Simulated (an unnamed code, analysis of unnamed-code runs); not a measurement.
**V_O (F centre) (0) in a 72-atom cell of SiO2 (P3_121)**

How does the lattice of SiO2 (P3_121) respond to V_O (F centre) at charge 0, and which states lie at the filling edge? The model is a cell of 72 host atoms with 1 O taken out.

Main program and level: unnamed code; plane-wave PAW DFT, PBEsol; relaxation and single points of a defect supercell.

### 1. Set-up

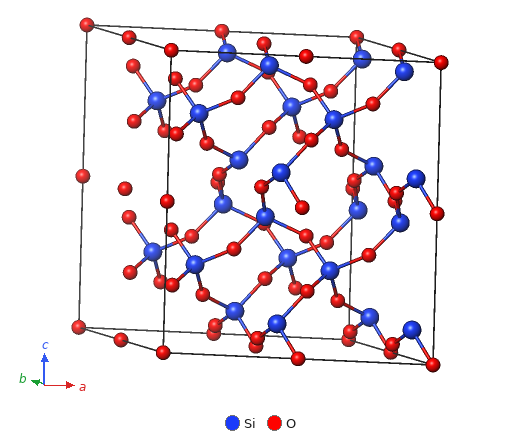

The starting structure, seen from a free direction (silicon blue, oxygen red). Bonds to atoms that aren't drawn are left out. Some periodic images of atoms are drawn too.

The cell holds 71 atoms: 24 Si and 47 O. Its edges and angles: a = 9.902 Å, b = 9.902 Å, c = 10.886 Å, α = 90.0°, β = 90.0°, γ = 120.0°. It derives from SiO2 (space group P3_121). Nearest the centre at fractional (0.294, 0.427, 0.560): Si12 at 1.62 Å, Si27 at 1.62 Å, O6 at 2.63 Å, O30 at 2.64 Å, O13 at 2.64 Å, O31 at 2.65 Å, O7 at 2.67 Å, O17 at 2.67 Å.

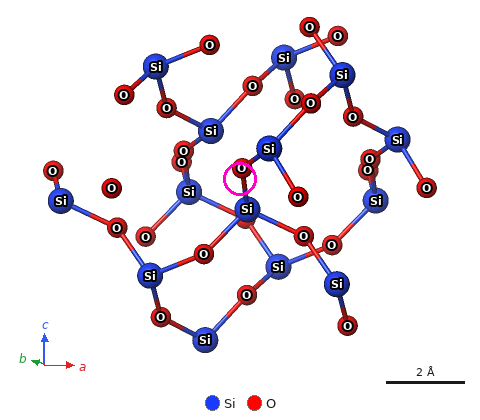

The atoms within 5 Å of the centre. A ring marks the centre wherever it is empty. Bonds to atoms that aren't drawn are left out.

As a file:

```xyz
71
Lattice="9.9016 0.0000 0.0000 -4.9508 8.5751 0.0000 0.0000 0.0000 10.8859" Properties=species:S:1:pos:R:3 pbc="T T T"
Si    2.3304    0.0000    1.8143
Si   -1.1652    2.0182    3.6286
Si    1.3102    2.2693    0.0000
O     1.3835    1.1423    1.1654
O     3.2698    0.6270    2.9798
O     2.7729    2.5182    4.7941
O     0.2975    1.7693    4.2775
O    -1.0919    3.1452    2.4632
O     0.7944    3.6605    0.6489
Si    2.3304    0.0000    7.2573
Si   -1.1652    2.0182    9.0716
Si    1.3102    2.2693    5.4429
O     1.3835    1.1423    6.6084
O     3.2698    0.6270    8.4227
O     2.7729    2.5182   10.2370
O     0.2975    1.7693    9.7204
O    -1.0919    3.1452    7.9061
Si   -0.1450    4.2875    1.8143
Si   -3.6406    6.3057    3.6286
Si   -1.1652    6.5569    0.0000
O    -1.0919    5.4298    1.1654
O     0.7944    4.9146    2.9798
O     0.2975    6.8057    4.7941
O    -2.1779    6.0569    4.2775
O    -3.5673    7.4328    2.4632
O    -1.6810    7.9480    0.6489
Si   -0.1450    4.2875    7.2573
Si   -3.6406    6.3057    9.0716
Si   -1.1652    6.5569    5.4429
O    -1.0919    5.4298    6.6084
O     0.7944    4.9146    8.4227
O     0.2975    6.8057   10.2370
O    -2.1779    6.0569    9.7204
O    -3.5673    7.4328    7.9061
O    -1.6810    7.9480    6.0918
Si    7.2812    0.0000    1.8143
Si    3.7856    2.0182    3.6286
Si    6.2610    2.2693    0.0000
O     6.3344    1.1423    1.1654
O     8.2206    0.6270    2.9798
O     7.7237    2.5182    4.7941
O     5.2483    1.7693    4.2775
O     3.8590    3.1452    2.4632
O     5.7452    3.6605    0.6489
Si    7.2812    0.0000    7.2573
Si    3.7856    2.0182    9.0716
Si    6.2610    2.2693    5.4429
O     6.3344    1.1423    6.6084
O     8.2206    0.6270    8.4227
O     7.7237    2.5182   10.2370
O     5.2483    1.7693    9.7204
O     3.8590    3.1452    7.9061
O     5.7452    3.6605    6.0918
Si    4.8058    4.2875    1.8143
Si    1.3102    6.3057    3.6286
Si    3.7856    6.5569    0.0000
O     3.8590    5.4298    1.1654
O     5.7452    4.9146    2.9798
O     5.2483    6.8057    4.7941
O     2.7729    6.0569    4.2775
O     1.3835    7.4328    2.4632
O     3.2698    7.9480    0.6489
Si    4.8058    4.2875    7.2573
Si    1.3102    6.3057    9.0716
Si    3.7856    6.5569    5.4429
O     3.8590    5.4298    6.6084
O     5.7452    4.9146    8.4227
O     5.2483    6.8057   10.2370
O     2.7729    6.0569    9.7204
O     1.3835    7.4328    7.9061
O     3.2698    7.9480    6.0918
```

Known beforehand: the electronic dielectric constant, (2.48, 2.48, 2.52), and the static one, (4.62, 4.62, 4.84), computed on the host (DFPT, PBEsol).

The cell's shortest repeat is 9.9 Å.

### 2. Geometry, PBEsol

Each atom starts 0.05 Å or so off its site in a random direction. Forces are taken at the zone centre alone.

q0.relax_smeared/input.yaml

```yaml
crystal:
  lattice:
    - [4.95081942, 0.0, 0.0]
    - [-2.47540971, 4.28753538, 0.0]
    - [0.0, 0.0, 5.4429398]
  atoms:
    - { symbol: Si, position: [0.4707135, 0.0, 0.33333333] }
    - { symbol: Si, position: [0.0, 0.4707135, 0.66666667] }
    - { symbol: Si, position: [0.5292865, 0.5292865, 0.0] }
    - { symbol: O, position: [0.4126695, 0.2664252, 0.2141206] }
    - { symbol: O, position: [0.7335748, 0.1462443, 0.54745393] }
    - { symbol: O, position: [0.8537557, 0.5873305, 0.88078727] }
    - { symbol: O, position: [0.2664252, 0.4126695, 0.7858794] }
    - { symbol: O, position: [0.1462443, 0.7335748, 0.45254607] }
    - { symbol: O, position: [0.5873305, 0.8537557, 0.11921273] }
  supercell: [2, 2, 2]
  defects: [{ vacancy: 17 }]
basis:
  ecutwfc: 420
  xc_grid: 2
hamiltonian:
  xc: pbesol
kpoints:
  mp_grid: { grid: [1, 1, 1] }
scf:
  occupations: { method: fermi_dirac, width: 0.01 }
  max_iter: 60
output:
  forces: true
  charged_corrections: { epsilon: [2.48, 2.48, 2.52], static_epsilon: [4.62, 4.62, 4.84] }
relax:
  f_tol: 0.01
  max_steps: 80
  random_displacement: { amplitude: 0.05, seed: 7 }
checkpoint:
  write: "../q0.relax_smeared.run"
  compress: false
  write_wavefunctions: true
  write_every: 100000
```

On the command line:

```sh
dft run input.yaml --threads 4 --pin off --max-ram 7536MiB --backend cpu --events-out ev --progress --plain --runs-dir out
```

Numbers of over 12 decimals in the logs are rounded to 6 here.

Log:

```text
[... repeated set-up lines and file paths are left out, and long positions are rounded to six places ...]
Engine: dft, x86_64-unknown-linux-gnu
Pseudopotentials: kind: paw
Pseudopotential: Si, paw, valence charge 4, recommended cutoff 420 eV (normal), Si.paw
Pseudopotential: O, paw, valence charge 6, recommended cutoff 420 eV (normal), O.paw
Functional definition: PBEsol
  exchange = pbesol_x
  correlation = pbesol_c
Crystal: 71 atoms, lattice volume = 924.290 Å³
Basis set: ecut = 420 eV, 18049 PW (Γ), exchange–correlation on 144×144×150 points (8 copies of the dense FFT grid, shifted against one another)
Bands: 260, of which v1, the nominal top of the filled ones, is band 189 counted from 1 (188 counted from 0)
Symmetry: 1 space group operations
k-points: 1
Non-local potential: Si, projectors of the file, l = 0: 2, l = 1: 2, l = 2: 2
Non-local potential: O, projectors of the file, l = 0: 2, l = 1: 2, l = 2: 1
PAW form: soft (Blöchl's): semilocal exchange-correlation on the pseudo side does not see the compensation charge
PAW frozen core: Si, regenerated for the run's functional, and the local potential with it (the file was generated under x = pbe(κ = 0.804, μ = 0.219515), c = pbe(β = 0.066725))
PAW frozen core: O, regenerated for the run's functional, and the local potential with it (the file was generated under x = pbe(κ = 0.804, μ = 0.219515), c = pbe(β = 0.066725))
PAW one-centre angular grid: Si, 110 points (default); XC on 64 Gauss nodes
PAW one-centre angular grid: O, 110 points (default); XC on 64 Gauss nodes
Initial density: superposition of atomic densities (neutral atoms: chi_scale 0, normalization atom), corrected by the library's trained network
Initial wavefunctions: pseudopotential atomic-orbital guess
Functional: x = pbesol(κ = 0.804, μ = 0.123457), c = pbesol(β = 0.046)
SCF iter   1: F=—  HF=-41351.764469 eV  |F-HF|=—  |Δ(HF+E_count)|=         —  Δρ=1.21e-2  dr2=1.06e0  ethr=1.77e-3  ⟨swp⟩=6.0  Hψ=1255  notcnv=0  defer=42
preconditioner: auto → Resta (q_TF=auto, 2.351 Å⁻¹)  ε∞=3.1  [insulator: Δε(μ)=3.817 eV  Ē_g=16.386 eV  σ=0.010 eV  W_gap=1.00  n_scr=212 (ndim 8)  ℏωp=23.7 eV  f_vac=0.118  D(μ)=0.00/eV (n_scr^D=0)  ε∞_Penn≈3.1]
SCF iter   2: F=—  HF=-41351.465123 eV  |F-HF|=—  |Δ(HF+E_count)|=   2.99e-1  Δρ=1.81e-3  dr2=1.99e-2  ethr=2.81e-4  ⟨swp⟩=2.0  Hψ=448  notcnv=0  defer=64
SCF iter   3: F=—  HF=-41351.467079 eV  |F-HF|=—  |Δ(HF+E_count)|=   1.96e-3  Δρ=8.66e-4  dr2=7.69e-3  ethr=5.27e-6  ⟨swp⟩=2.0  Hψ=298  notcnv=0  defer=64
SCF iter   4: F=—  HF=-41351.468820 eV  |F-HF|=—  |Δ(HF+E_count)|=   1.74e-3  Δρ=4.11e-4  dr2=1.53e-3  ethr=2.03e-6  ⟨swp⟩=2.0  Hψ=298  notcnv=0  defer=64
SCF iter   5: F=—  HF=-41351.468297 eV  |F-HF|=—  |Δ(HF+E_count)|=   5.23e-4  Δρ=9.53e-5  dr2=1.06e-4  ethr=4.05e-7  ⟨swp⟩=2.0  Hψ=401  notcnv=0  defer=64
SCF iter   6: F=—  HF=-41351.468379 eV  |F-HF|=—  |Δ(HF+E_count)|=   8.22e-5  Δρ=2.30e-5  dr2=6.32e-6  ethr=2.81e-8  ⟨swp⟩=2.0  Hψ=338  notcnv=0  defer=64
SCF iter   7: F=-41351.468390 eV  HF=-41351.468391 eV  |F-HF|=1.82e-7  |Δ(HF+E_count)|=   1.14e-5  Δρ=1.30e-5  dr2=1.21e-6  ethr=6.61e-10  ⟨swp⟩=4.0  Hψ=784  notcnv=0
SCF 1 converged in 7 iterations: F = -41351.468390 eV  dr2 = 1.21e-6
  greatest PAW one-centre occupation: 0.865 electrons in one spin orbital (limit 2), on the O atom at site 29 (counted from 0), in its partial waves of l = 0
relax step   1: F+E_penalty+E_count = -41351.46839045 eV  Δ(F+E_penalty+E_count) = +0.000e0 eV  max|allowed force component| = 3.476e0 eV/Å  Δτ_max = 0.0000 Å  (7 SCF iters, dr2 threshold 2.50e-6 eV, accepted)
[... the SCF cycles and remarks between the steps are left out from here to the last step ...]
relax step   2: F+E_penalty+E_count = -41353.65110736 eV  Δ(F+E_penalty+E_count) = -2.183e0 eV  max|allowed force component| = 1.994e0 eV/Å  Δτ_max = 0.1945 Å  (6 SCF iters, dr2 threshold 1.00e-4 eV, accepted)
relax step   3: F+E_penalty+E_count = -41354.83947649 eV  Δ(F+E_penalty+E_count) = -1.188e0 eV  max|allowed force component| = 7.020e-1 eV/Å  Δτ_max = 0.2000 Å  (6 SCF iters, dr2 threshold 1.00e-4 eV, accepted)
relax step   4: F+E_penalty+E_count = -41355.09587555 eV  Δ(F+E_penalty+E_count) = -2.564e-1 eV  max|allowed force component| = 1.392e-1 eV/Å  Δτ_max = 0.2000 Å  (6 SCF iters, dr2 threshold 6.11e-5 eV, accepted)
relax step   5: F+E_penalty+E_count = -41355.11383351 eV  Δ(F+E_penalty+E_count) = -1.796e-2 eV  max|allowed force component| = 1.198e-1 eV/Å  Δτ_max = 0.0871 Å  (7 SCF iters, dr2 threshold 1.21e-6 eV, accepted)
relax step   6: F+E_penalty+E_count = -41355.11706206 eV  Δ(F+E_penalty+E_count) = -3.229e-3 eV  max|allowed force component| = 9.163e-2 eV/Å  Δτ_max = 0.0379 Å  (6 SCF iters, dr2 threshold 8.98e-7 eV, accepted)
relax step   7: F+E_penalty+E_count = -41355.11796327 eV  Δ(F+E_penalty+E_count) = -9.012e-4 eV  max|allowed force component| = 1.565e-2 eV/Å  Δτ_max = 0.0129 Å  (4 SCF iters, dr2 threshold 4.91e-6 eV, accepted)
SCF iter   1: F=—  HF=-41355.119029 eV  |F-HF|=—  |Δ(HF+E_count)|=         —  Δρ=2.98e-4  dr2=5.63e-4  ethr=1.46e-6  ⟨swp⟩=5.0  Hψ=619  notcnv=0  defer=67
SCF iter   2: F=—  HF=-41355.118914 eV  |F-HF|=—  |Δ(HF+E_count)|=   1.14e-4  Δρ=1.57e-4  dr2=1.49e-4  ethr=1.49e-7  ⟨swp⟩=2.0  Hψ=394  notcnv=0  defer=67
SCF iter   3: F=—  HF=-41355.118876 eV  |F-HF|=—  |Δ(HF+E_count)|=   3.88e-5  Δρ=3.76e-5  dr2=8.69e-6  ethr=3.95e-8  ⟨swp⟩=2.0  Hψ=340  notcnv=0  defer=67
SCF iter   4: F=—  HF=-41355.118063 eV  |F-HF|=—  |Δ(HF+E_count)|=   8.13e-4  Δρ=1.12e-5  dr2=7.17e-7  ethr=2.30e-9  ⟨swp⟩=2.0  Hψ=379  notcnv=0  defer=67
SCF iter   5: F=-41355.118063 eV  HF=-41355.118063 eV  |F-HF|=9.58e-9  |Δ(HF+E_count)|=   1.95e-7  Δρ=2.58e-6  dr2=5.99e-8  ethr=2.65e-11  ⟨swp⟩=4.0  Hψ=785  notcnv=0
SCF 8 converged in 5 iterations: F = -41355.118063 eV  dr2 = 5.99e-8
relax step   8: F+E_penalty+E_count = -41355.11806280 eV  Δ(F+E_penalty+E_count) = -9.953e-5 eV  max|allowed force component| = 3.896e-3 eV/Å  Δτ_max = 0.0054 Å  (5 SCF iters, accepted)
NSCF: frozen V_eff on 1 k-points
the band table was solved once a step of the walk had ended and its energy, with any forces and stress, was formed, with the checks that follow a solve (1235 applications of the Hamiltonian). They found nothing against the state; [...]
SCF converged after 5 iterations
Free energy (F): -41355.118063 eV
Harris-Foulkes:  -41355.118063 eV  (|F-HF|=9.58e-9)
Internal energy: -41355.118063 eV  (E = F + TS)
E sigma→0 (E₀):  -41355.118063 eV
Fermi energy:    5.313984 eV
--- Per-component energies (eV) ---
  E_band       = -1718.150898
  E_kinetic    = 9435.201291
  E_local      = -23530.796847  (includes V_loc(G=0)·N_el)
  E_nonlocal   = 2854.463189
  E_hartree    = 8435.642120
  E_xc         = -4760.574687
  E_vxc        = -5549.742600  (∫ρ·V_xc dr)
  E_paw        = -19187.245422  (= ΣΔE_a)
  E_vpaw       = -1798.675147  (= ΣTr[D̂ρ^β])
  E_aug_tail   = 0.121889  (compensation charges beyond the density's cutoff)
  E_ewald      = -14604.345583
  E_core_change = 2.415987  (= ΣΔE_core)
  E_smearing   = -0.000000  (= −TS)
  E_closure    = -0.000000  (closes the sum)
  Σ components = -41355.118063   (vs F -41355.118063, Δ=0.00e0)
--- Forces (eV/Å), atoms counted from 1 ---
  atom   1  Si    -0.00020448     0.00013315     0.00048815
  atom   2  Si     0.00318005    -0.00097722     0.00364128
  [... 3 atoms left out ...]
  atom   6  O      0.00226723    -0.00136809    -0.00273462
  atom   7  O     -0.00024233    -0.00189203    -0.00213536
  [... 4 atoms left out ...]
  atom  12  Si    -0.00008313     0.00019643    -0.00120904
  atom  13  O     -0.00001997    -0.00321384    -0.00119919
  [... 3 atoms left out ...]
  atom  17  O     -0.00176033     0.00080095     0.00124335
  [... 4 atoms left out ...]
  atom  22  O     -0.00084293     0.00007439    -0.00177639
  [... 4 atoms left out ...]
  atom  27  Si    -0.00016164     0.00120555     0.00132088
  [... 2 atoms left out ...]
  atom  30  O     -0.00219163     0.00178328    -0.00106869
  atom  31  O      0.00077164     0.00360615     0.00389551
  [... 9 atoms left out ...]
  atom  41  O     -0.00051539    -0.00005482    -0.00225182
  [... 30 atoms left out ...]
  max |Σ_I F_I| component: 1.80e-5 eV/Å
--- Band table (eV) ---
  k-point 0: bands = ["-17.0371", "-16.6140", "-16.5967", "-16.5648", [... 252 left out ...] "13.6485", "13.7835", "13.8103", "13.8572"]
--- Relaxed structure (8 steps of the walk, 8 accepted, 0 SCFs on fresh bases) ---
  F+E_penalty+E_count = -41355.11806280 eV   max|allowed force component| = 3.896e-3 eV/Å
  atoms:
    - { symbol: Si, position: [0.234899, -0.004048, 0.167958] }
    - { symbol: Si, position: [-0.002949, 0.239032, 0.337346] }
    [... 3 atoms left out ...]
    - { symbol: O, position: [0.422142, 0.320042, 0.439589] }
    - { symbol: O, position: [0.125928, 0.220289, 0.414369] }
    [... 4 atoms left out ...]
    - { symbol: Si, position: [0.264275, 0.279284, 0.517274] }
    - { symbol: O, position: [0.220820, 0.128933, 0.604208] }
    [... 3 atoms left out ...]
    - { symbol: O, position: [0.080263, 0.359055, 0.718871] }
    [... 4 atoms left out ...]
    - { symbol: O, position: [0.372869, 0.579327, 0.272491] }
    [... 4 atoms left out ...]
    - { symbol: Si, position: [0.247614, 0.468514, 0.650145] }
    [... 2 atoms left out ...]
    - { symbol: O, position: [0.225983, 0.598270, 0.574907] }
    - { symbol: O, position: [0.379123, 0.559339, 0.757529] }
    [... 9 atoms left out ...]
    - { symbol: O, position: [0.908303, 0.294250, 0.431349] }
    [... 30 atoms left out ...]
```

Run time: 22 s. Hardware: 4 threads of Intel Xeon Platinum 8488C (Sapphire Rapids), shared host; peak memory 1.1 GiB; 80 s of CPU time.

Step by step:

| step | energy less that of the first step (eV) | largest force component (eV/Å) |
| --- | --- | --- |
| 1 | 0.0000 | 3.4763 |
| 2 | -2.1827 | 1.9939 |
| 3 | -3.3711 | 0.7020 |
| 4 | -3.6275 | 0.1392 |
| 5 | -3.6454 | 0.1198 |
| 6 | -3.6487 | 0.0916 |
| 7 | -3.6496 | 0.0156 |
| 8 | -3.6497 | 0.0039 |

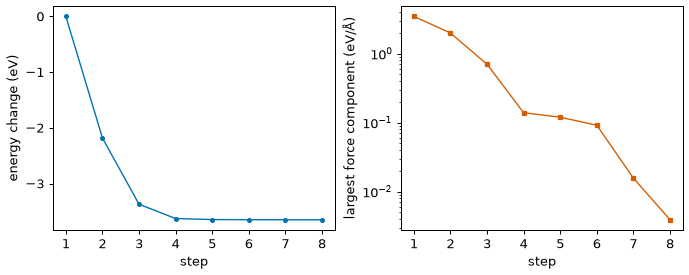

Energy and largest force along the relaxation.

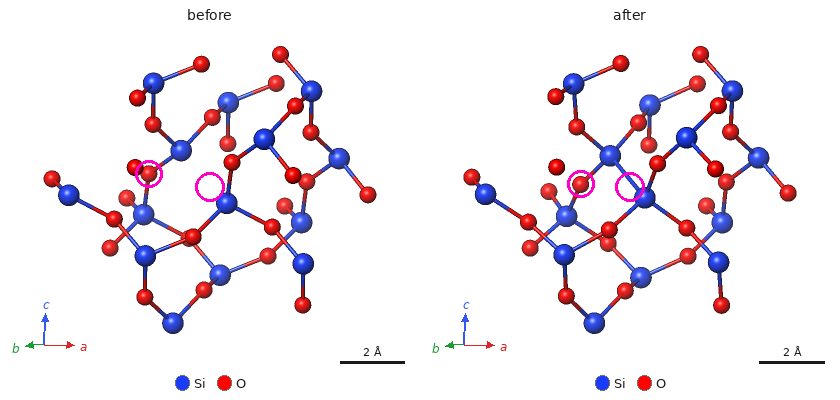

Before and after: the atoms that start within 5 Å of the centre. O30, which moves most, is ringed if it is among them. A ring with no atom in it marks the empty centre. Bonds to atoms that aren't drawn are left out.

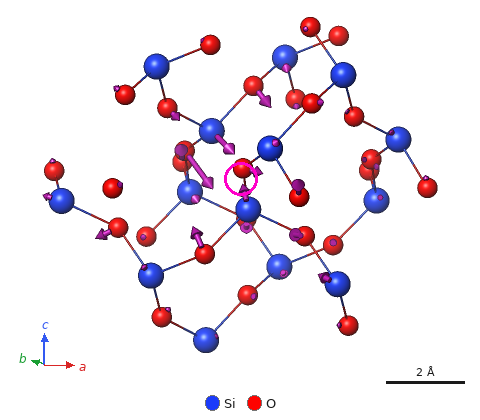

Displacements in the relaxation from the typed sites near the centre, exaggerated, the mean shift taken out; the longest in the cell stands for 0.59 Å. A ring marks the centre wherever it is empty. Bonds to atoms that aren't drawn are left out.

The atoms that moved most (Å, from the sites as typed, ahead of the random displacement, the mean shift of all atoms taken out):

| atom | dx | dy | dz | length |
| --- | --- | --- | --- | --- |
| O30 | 0.365 | -0.296 | -0.350 | 0.586 |
| Si27 | 0.275 | -0.266 | -0.179 | 0.423 |
| O35 | 0.038 | -0.273 | 0.182 | 0.330 |
| O7 | -0.144 | 0.123 | 0.234 | 0.301 |
| O6 | -0.180 | 0.230 | -0.008 | 0.292 |
| O31 | 0.188 | -0.114 | -0.176 | 0.282 |
| O42 | -0.223 | 0.017 | 0.138 | 0.262 |
| Si12 | -0.079 | 0.129 | 0.189 | 0.242 |

The largest force component ends at 0.0039 eV/Å, within the tolerance of 0.01 eV/Å. The energy fell by 3.65 eV, counted from the randomly displaced start.

The atoms nearest to the centre after the run:

| atom | distance (Å) |
| --- | --- |
| Si27 | 1.240 |
| Si12 | 1.417 |
| O30 | 2.120 |
| O6 | 2.406 |
| O31 | 2.443 |
| O7 | 2.459 |
| O17 | 2.550 |
| O13 | 2.708 |

Among the atoms that came to bonding distance: Si12–Si27 2.44 Å (from 3.08).

(Continued in part 2 of 2.)

[Logs are printed without paths, hosts, clocks, repeated set-up lines and the standing remarks that a program may print on its own settings, such as how far it seeks lower states.]

[Hosts, paths, dates, database ids (printed as entryN), source tags and the programs' standing remarks are cut or masked in the printed files.]

[A defect's name tells the site on which it was built; relaxed atoms can leave that site.]

[For some hosts the program warned that the k-mesh of the response run may be too coarse for force constants and the static dielectric constant; such warnings are not shown here.]
